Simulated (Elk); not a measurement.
**Magnetic state of KTiS2 from several starts**

Aim: find out whether KTiS2 carries moments, and which collinear order costs least.

Program: Elk 11.2.3 (patched build). Level of theory: PBE with U = 2.70 eV, J = 0.90 eV on Ti d; all-electron APW+lo, Dirac cores, scalar-relativistic bands. Results are calculated unless marked as measured.

## Step 1: The starting structure

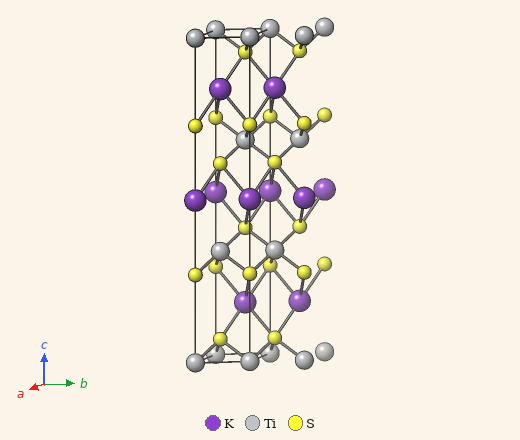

Start, viewed slightly off an axis; potassium purple, titanium light grey, sulfur yellow. 1×2×1 cells are drawn. This picture shows the conventional cell, with its axes. Bonds to atoms that aren't drawn are left out. Some periodic images of atoms are drawn too.

The cell comes from a database of computed structures and need not be the stable phase.

## Step 2: Order 1, typed as ferro +

Parallel moments need no larger cell; this start tests for a ferromagnetic state only. A Hubbard term is added for the open shell, at a value in common use.

Moments are seeded by fields in the spheres (the last three columns under atoms), set against the wanted direction and reduced each loop.

elk.in reads:

```
tasks
  0
  33
  73

xctype
  20

rgkmax
  7.0

nempty
  12

swidth
  0.002

reducebf
  0.6

epsengy
  1e-05

maxscl
  100

lmaxi
  2

spinpol
  .true.

sppath
  './'

avec
  3.46061378413 1.99798629970 13.78908614460
  -3.46061378413 1.99798629970 13.78908614460
  0.00000000000 -3.99597259960 13.78908614460

atoms
  3
  'K.in'
  1
  0.5000000000 0.5000000000 0.5000000000   0.000000 0.000000 0.000000
  'Ti.in'
  1
  0.0000000000 0.0000000000 0.0000000000   0.000000 0.000000 -0.075000
  'S.in'
  2
  0.7294740000 0.7294740000 0.7294740000   0.000000 0.000000 0.000000
  0.2705260000 0.2705260000 0.2705260000   0.000000 0.000000 0.000000

ngridk
  6 6 6

dft+u
  1 1
  2 2 0.099223 0.033074

plot3d
  0 0 0
  1 0 0
  0 1 0
  0 0 1
  38 38 38
```

Command:

```bash
$ OMP_NUM_THREADS=2 elk
```

Numbers of over 12 decimals in the logs are rounded to 6 here.

Log:

```text
Warning(gndstate): forces or DFT+U at lmaxo under 8 : 6
  [figures from our tests cut]: type lmaxo 8 and lmaxapw 10

--- INFO.OUT ---
┌─────────────────────────┐
│ Elk code version 11.2.3 │
└─────────────────────────┘

All units are atomic (Hartree, Bohr, etc.)

┌─────────────────────────────────────────────────┐
│ Ground-state run starting from atomic densities │
└─────────────────────────────────────────────────┘

Lattice vectors :
   3.460613784       1.997986300       13.78908614
  -3.460613784       1.997986300       13.78908614
   0.000000000      -3.995972600       13.78908614

Reciprocal lattice vectors :
  0.9078137144      0.5241264924      0.1518878830
 -0.9078137144      0.5241264924      0.1518878830
 -0.1229065735E-16  -1.048252985      0.1518878830

Unit cell volume      :    572.0478720
Brillouin zone volume :   0.4336179288

Muffin-tin inner radius fraction :   0.1000000000E-01

Nuclei treated as point charges

Species : 1 (K)
 parameters loaded from : K.in
 name : potassium
 nuclear charge    :   -19.00000000
 electronic charge :    19.00000000
 atomic mass :    71271.84090
 muffin-tin radius :    2.400000000
 number of radial points in muffin-tin :    993
 inner part over the whole radius :   0.9891652203E-02
 number on inner part of muffin-tin    :    697
 approximate nuclear radius :   0.6514746337E-04
 number of mesh points to nuclear radius :    319
 atomic positions (lattice), magnetic fields (Cartesian) :
  1 :   0.00000000  0.00000000  0.00000000    0.00000000  0.00000000  0.00000000

Species : 2 (Ti)
 parameters loaded from : Ti.in
 name : titanium
 nuclear charge    :   -22.00000000
 electronic charge :    22.00000000
 atomic mass :    87256.20317
 muffin-tin radius :    2.400000000
 number of radial points in muffin-tin :    993
 inner part over the whole radius :   0.9985722337E-02
 number on inner part of muffin-tin    :    699
 approximate nuclear radius :   0.6805665174E-04
 number of mesh points to nuclear radius :    325
 atomic positions (lattice), magnetic fields (Cartesian) :
  1 :   0.50000000  0.50000000  0.50000000    0.00000000  0.00000000 -0.07500000

Species : 3 (S)
 parameters loaded from : S.in
 name : sulphur
 nuclear charge    :   -16.00000000
 electronic charge :    16.00000000
 atomic mass :    58450.91931
 muffin-tin radius :    2.200000000
 number of radial points in muffin-tin :    793
 inner part over the whole radius :   0.9890556315E-02
 number on inner part of muffin-tin    :    554
 approximate nuclear radius :   0.6195814986E-04
 number of mesh points to nuclear radius :    251
 atomic positions (lattice), magnetic fields (Cartesian) :
  1 :   0.22947400  0.22947400  0.22947400    0.00000000  0.00000000  0.00000000
  2 :  -0.22947400 -0.22947400 -0.22947400    0.00000000  0.00000000  0.00000000

Total number of atoms per unit cell :    4
Total muffin-tin volume :    205.0161478
 ratio of muffin-tin to unit cell volume :   0.3583898443

Spin treatment :
 spin-polarised
 global magnetic field (Cartesian) :    0.000000000       0.000000000       0.000000000
 collinear magnetisation in z-direction

Number of Bravais lattice symmetries :   12
Number of crystal symmetries         :   12
Crystal has inversion symmetry
Real symmetric eigensolver will be used

k-point grid :      6     6     6
k-point offset :    0.000000000       0.000000000       0.000000000
k-point set is reduced with full crystal symmetry group
Total number of k-points :       32

Muffin-tin radius times maximum |G+k| :    7.000000000
 using average radius
Maximum |G+k| for APW functions       :    3.043478261
Maximum (1/2)|G+k|²                   :    4.631379962
Maximum |G| for potential and density :    12.00000000
Constant for pseudocharge density :    7
 order of it for each species :   14  14  14
 order of it for pair densities of each species (exact exchange by exxq0 0: 14) :   11  11   8
Radial integration step length :    1

G-vector grid sizes :     56    56    56
Number of G-vectors :    16703

Maximum angular momentum used for
 APW functions            :    8
 outer part of muffin-tin :    6
 inner part of muffin-tin :    2

Total nuclear charge    :   -73.00000000
Total core charge       :    40.00000000
Total valence charge    :    33.00000000
Total excess charge     :    0.000000000
Total electronic charge :    73.00000000

Effective Wigner radius, rₛ :    1.232178524

Number of empty states         :     48
Total number of valence states :    130
Total number of core states    :     40

Third-order local-orbitals added for an l without core states : T
Total number of local-orbitals :     36

Exchange-correlation functional :     20     0     0
 Perdew-Burke-Ernzerhof, Phys. Rev. Lett. 77, 3865 (1996)
 gradient requirement :    1
 generalised gradient approximation (GGA)

DFT+U calculation
 fully localised limit (FLL)
 see Phys. Rev. B 52, R5467 (1995)
 species : 2 (Ti), l = 2, U =   0.09922300, J =   0.03307400

Smearing type :    3
 Fermi-Dirac
Smearing width :   0.2000000000E-02
Effective electronic temperature (K) :    631.5500496

Mixing type :    3
 Broyden mixing, J. Phys. A: Math. Gen. 17, L317 (1984)

Kohn-Sham potential initialised from atomic data

┌──────────────────────────────┐
│ Self-consistent loop started │
└──────────────────────────────┘

┌─────────────────┐
│ Loop number : 1 │
└─────────────────┘

Energies :
 Fermi                       :     0.111644
 sum of occupied eigenvalues :     -1300.7196439520
 electron kinetic            :      2269.0340812063
 core electron kinetic       :      2140.3574013757
 Coulomb                     :     -4397.3792177494
 Coulomb potential           :     -3400.5272955861
 nuclear-nuclear             :     -347.76765101476
 electron-nuclear            :     -4707.5894763769
 Hartree                     :      657.97790964225
 Madelung                    :     -2697.1155699563
 xc potential                :     -169.19723292441
 xc effective B-field        :    -0.16360120822961E-01
 external B-field            :      0.000000
 exchange                    :     -123.97365900644
 correlation                 :     -2.974953
 DFT+U                       :     0.10693589843763E-01
 electron entropic           :    -0.56009754987660E-03
 total energy                :     -2255.2836154892
 (external B-field energy excluded from total)

Density of states at Fermi energy :    40.33504231
 (states/Hartree/unit cell)

Estimated indirect band gap :   0.3205742286E-02
 from k-point 9 to k-point 13
Estimated direct band gap   :   0.5171922970E-02
 at k-point 31

Charges :
 core                        :    40.00000000
 valence                     :    33.00000000
 interstitial                :    5.911593489
[...]
Moments :
 interstitial                :   0.2062830316
 muffin-tins
  species : 1 (K)
   atom 1                    :   0.1103721182E-02
  species : 2 (Ti)
   atom 1                    :   0.8061691824
  species : 3 (S)
   atom 1                    :  -0.1903373091E-01
   atom 2                    :  -0.1903373091E-01
 total in muffin-tins        :   0.7692054417
 total moment                :   0.9754884733

┌─────────────────┐
│ Loop number : 2 │
└─────────────────┘

Energies :
 Fermi                       :     0.121966
 sum of occupied eigenvalues :     -1300.6414239133
 electron kinetic            :      2270.0593235775
 core electron kinetic       :      2140.8736186909
 Coulomb                     :     -4397.2328042131
 Coulomb potential           :     -3401.0721582249
 nuclear-nuclear             :     -347.76765101476
 electron-nuclear            :     -4706.7388104470
 Hartree                     :      657.27365724868
 Madelung                    :     -2696.6967251007
 xc potential                :     -169.60078706018
 xc effective B-field        :    -0.16303641842125E-01
 external B-field            :      0.000000
 exchange                    :     -123.95156398623
 correlation                 :     -2.974283
 DFT+U                       :     0.97782945882454E-02
 electron entropic           :    -0.53721761144050E-03
 total energy                :     -2254.0900867054
 (external B-field energy excluded from total)

Density of states at Fermi energy :    39.40831240
 (states/Hartree/unit cell)

Estimated indirect band gap :   0.2425084389E-02
 from k-point 9 to k-point 31
Estimated direct band gap   :   0.3465818742E-02
 at k-point 31

Charges :
 core                        :    40.00000000
 valence                     :    33.00000000
 interstitial                :    5.940066675
 muffin-tins (core leakage)
  species : 1 (K)
   atom 1                    :    17.57175074     ( -0.1019187295E-06)
  species : 2 (Ti)
   atom 1                    :    19.79665813     ( -0.2204153464E-06)
  species : 3 (S)
   atom 1                    :    14.84576222     (  0.6975258332E-04)
   atom 2                    :    14.84576222     (  0.6975258332E-04)
 total in muffin-tins        :    67.05993332
 total calculated charge     :    72.99869568
 total charge                :    73.00000000
 error                       :   0.1304322689E-02

Moments :
 interstitial                :   0.2316842270
 muffin-tins
  species : 1 (K)
   atom 1                    :   0.2200325448E-02
  species : 2 (Ti)
   atom 1                    :   0.7872592806
  species : 3 (S)
   atom 1                    :  -0.1264869637E-01
   atom 2                    :  -0.1264869637E-01
 total in muffin-tins        :   0.7641622133
 total moment                :   0.9958464402

RMS change in Kohn-Sham potential (target) :    2.930966137     (  0.1000000000E-05)
Absolute change in total energy (target)   :    1.193528784     (  0.1000000000E-04)

[... loops 3 to 22 left out ...]

┌──────────────────┐
│ Loop number : 23 │
└──────────────────┘

Energies :
 Fermi                       :     0.210360
 sum of occupied eigenvalues :     -1293.2690317639
 electron kinetic            :      2270.2473399790
 core electron kinetic       :      2139.6951809341
 Coulomb                     :     -4397.7398730625
 Coulomb potential           :     -3399.1575080060
 nuclear-nuclear             :     -347.76765101476
 electron-nuclear            :     -4709.6314538833
 Hartree                     :      659.65923183556
 Madelung                    :     -2698.1611190595
 xc potential                :     -164.33832871729
 xc effective B-field        :    -0.20534900622699E-01
 external B-field            :      0.000000
 exchange                    :     -124.03273187746
 correlation                 :     -2.978571
 DFT+U                       :     0.17421711983278E-01
 electron entropic           :    -0.69165649508679E-03
 total energy                :     -2254.4871061286
 (external B-field energy excluded from total)

Density of states at Fermi energy :    54.33832448
 (states/Hartree/unit cell)

Estimated indirect band gap :   0.2884953692E-03
 from k-point 5 to k-point 28
Estimated direct band gap   :   0.8141088597E-02
 at k-point 31

Charges :
 core                        :    40.00000000
 valence                     :    33.00000000
 interstitial                :    5.960056679
 muffin-tins (core leakage)
  species : 1 (K)
   atom 1                    :    17.63147757     ( -0.1013974753E-06)
  species : 2 (Ti)
   atom 1                    :    20.20218978     ( -0.2204359149E-06)
  species : 3 (S)
   atom 1                    :    14.60313799     (  0.7074685693E-04)
   atom 2                    :    14.60313799     (  0.7074685693E-04)
 total in muffin-tins        :    67.03994332
 total calculated charge     :    72.99868378
 total charge                :    73.00000000
 error                       :   0.1316216343E-02

Moments :
 interstitial                :   0.2109844742
 muffin-tins
  species : 1 (K)
   atom 1                    :   0.1774121836E-02
  species : 2 (Ti)
   atom 1                    :   0.8339962641
  species : 3 (S)
   atom 1                    :  -0.2336353711E-01
   atom 2                    :  -0.2336353711E-01
 total in muffin-tins        :   0.7890433118
 total moment                :    1.000027786

RMS change in Kohn-Sham potential (target) :   0.1986707903E-06 (  0.1000000000E-05)
Absolute change in total energy (target)   :   0.5588238764E-05 (  0.1000000000E-04)

Convergence targets achieved

┌──────────────────┐
│ Loop number : 24 │
└──────────────────┘

Energies :
 Fermi                       :     0.210360
 sum of occupied eigenvalues :     -1293.2690270480
 electron kinetic            :      2270.2473428227
 core electron kinetic       :      2139.6951846565
 Coulomb                     :     -4397.7398708724
 Coulomb potential           :     -3399.1575070944
 nuclear-nuclear             :     -347.76765101476
 electron-nuclear            :     -4709.6314504031
 Hartree                     :      659.65923054546
 Madelung                    :     -2698.1611173252
 xc potential                :     -164.33832778536
 xc effective B-field        :    -0.20534998058920E-01
 external B-field            :      0.000000
 exchange                    :     -124.03273196681
 correlation                 :     -2.978571
 DFT+U                       :     0.17421800614125E-01
 electron entropic           :    -0.69166433833206E-03
 total energy                :     -2254.4871010833
 (external B-field energy excluded from total)

Density of states at Fermi energy :    54.33907641
 (states/Hartree/unit cell)

Estimated indirect band gap :   0.2884928346E-03
 from k-point 5 to k-point 28
Estimated direct band gap   :   0.8141021558E-02
 at k-point 31

Charges :
 core                        :    40.00000000
 valence                     :    33.00000000
 interstitial                :    5.960056420
 muffin-tins (core leakage)
  species : 1 (K)
   atom 1                    :    17.63147759     ( -0.1013978519E-06)
  species : 2 (Ti)
   atom 1                    :    20.20218971     ( -0.2204351812E-06)
  species : 3 (S)
   atom 1                    :    14.60313814     (  0.7074685955E-04)
   atom 2                    :    14.60313814     (  0.7074685955E-04)
 total in muffin-tins        :    67.03994358
 total calculated charge     :    72.99868378
 total charge                :    73.00000000
 error                       :   0.1316216600E-02

Moments :
 interstitial                :   0.2109834918
 muffin-tins
  species : 1 (K)
   atom 1                    :   0.1774136873E-02
  species : 2 (Ti)
   atom 1                    :   0.8339978064
  species : 3 (S)
   atom 1                    :  -0.2336382909E-01
   atom 2                    :  -0.2336382909E-01
 total in muffin-tins        :   0.7890442851
 total moment                :    1.000027777

┌──────────────────────────────┐
│ Self-consistent loop stopped │
└──────────────────────────────┘

Warning : forces or DFT+U at lmaxo under 8 : 6

Wrote STATE.OUT
```

Elapsed: 3.9 min, on 2 threads of Arm Neoverse V2, shared host; peak memory 0.19 GiB.

Spin moment in the muffin-tin sphere by atom:

```csv
atom,spin moment in the muffin-tin sphere (μB)
K1,0.002
Ti2,0.834
S3,-0.023
S4,-0.023
```

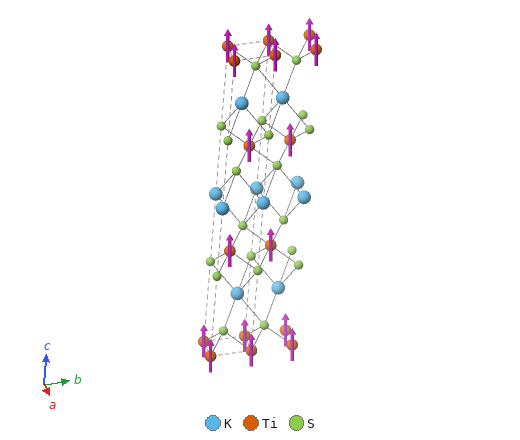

Spin moment in the muffin-tin sphere as arrows, the longest 0.834 μB. Up and down stand for the sign. Arrows give size and sign along the axis of quantisation, drawn up and down the page. Bonds to atoms that aren't drawn are left out. 1×2×1 conventional cells are drawn. Some periodic images of atoms are drawn too.

Read from the output:

```yaml
density_of_states_at_the_fermi_level: 1.997 states/eV/cell
moment_between_the_spheres: 0.2110 μB
magnetization: 1.000 μB
final_state: ferromagnetic
```

After 24 cycles the largest moment stands at 0.834 μB.

(Part 1 of 2 ends here.)

[Logs and program files are shortened in this print: banners, set-up blocks, solver, clock and traceback lines can be left out without a mark of their own.]

[Logs are printed without paths, hosts, clocks, repeated set-up lines and the standing remarks that a program may print on its own settings, such as how far it seeks lower states.]

[Hosts, paths, dates, database ids (printed as entryN), source tags and the programs' standing remarks are cut or masked in the printed files.]

[Where a cell is said to come from a database of computed structures, the database is the Materials Project.]
